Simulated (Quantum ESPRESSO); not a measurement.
# YNi₅: crystal structure

YNi₅ in the hexagonal space group P6/mmm, a = 4.810 Å and c = 3.903 Å. This is the relaxed structure, by vdW-DF in Quantum ESPRESSO.

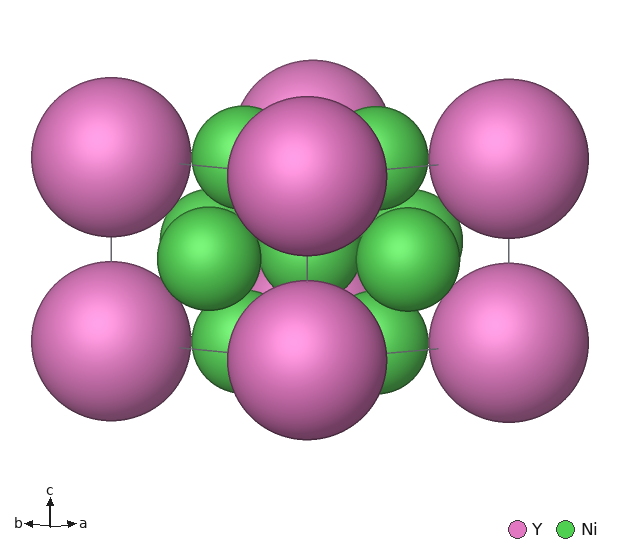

Balls are drawn so that nearest neighbours touch.

Each Y has six Ni neighbours, 2.78 Å away. Of the 5 Ni atoms in the cell, 2 have six Ni and three Y neighbours, six at 2.40 Å and three at 2.78 Å. The other 3 have eight Ni and four Y neighbours, eight at 2.40 Å and four at 3.10 Å, at the corners of a distorted icosahedron.

The conventional cell holds 1 formula unit in 78.2 Å³, which makes a density of 8.12 g/cm³.

Run time: 9 min on 4 MPI ranks of Arm Neoverse V1, shared host (Quantum ESPRESSO's pw.x, cell relaxation, vdW-DF-cx, spin-polarised, YNi5, 6 atoms, k-mesh 6×6×6, cutoff 612.3 eV).

[This study's Quantum ESPRESSO runs used version 7.5.]
